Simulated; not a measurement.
# Na₃P seen along its three axes

Na₃P, hexagonal, space group P6₃/mmc (No. 194); a = 4.922 Å and c = 8.770 Å. Cell and atoms were relaxed with PBEsol.

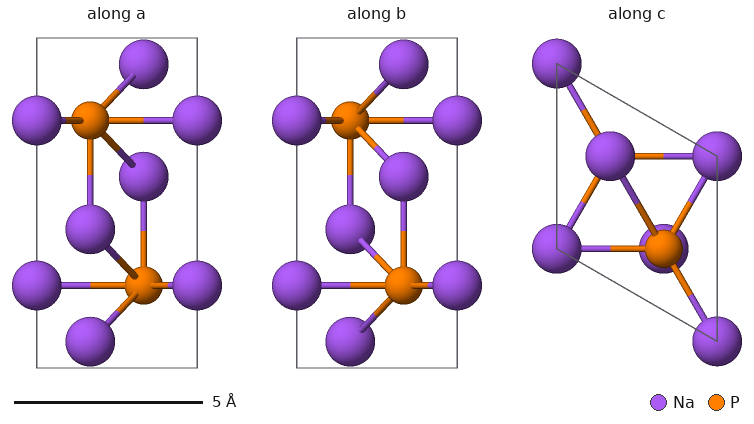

Down c the outline of the cell is a rhombus with angles of 60° and 120°, 4.92 Å on a side. The other two views show the cell's height c = 8.77 Å.

Atoms that lie behind one another merge in such a view: the 14 balls drawn show at 10 places down a, 10 places down b and 6 places down c.

The structure is taken as given: this run doesn't tell whether it is the form that the compound takes at room conditions.

Measured cost: 13 s on 1 thread of Arm Neoverse V2, shared host (cell relaxation, PBEsol, Na3P, 8 atoms, k-mesh 6×6×3, cutoff 420 eV).
